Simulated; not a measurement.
# Migration path: V_S in SrAl₂S₄

An S vacancy in SrAl₂S₄ (Cccm), in a supercell of 56 atoms. A path for an S atom between two relaxed sites was found by the nudged elastic band method with five images, the highest of which climbs to the saddle (PBEsol). Points are images; the line only guides the eye.

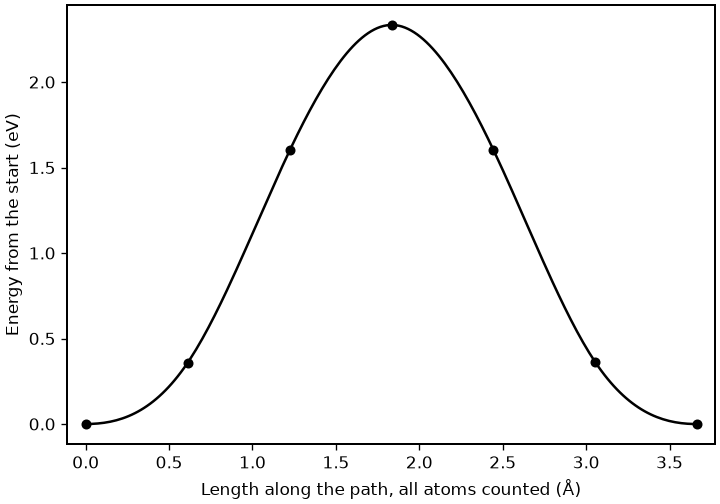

The barrier is 2.33 eV, the same both ways to within 0.01 eV. At the highest image the moving S atom is 2.44 Å from its nearest neighbour, an Al atom, against 2.27 Å at the start. With an assumed attempt frequency of 10¹³ per second, that means practically no hops at 500 K. The host's structure is taken as given; whether SrAl₂S₄ has it at room conditions isn't tested.

Unless a measurement is named, the values are calculated.

Cost of the run (nudged elastic band, PBEsol, Sr8Al16S31, 55 atoms, k-mesh 1×1×1, cutoff 420 eV): 19 min of wall time on 4 threads of Arm Neoverse N1, shared host.
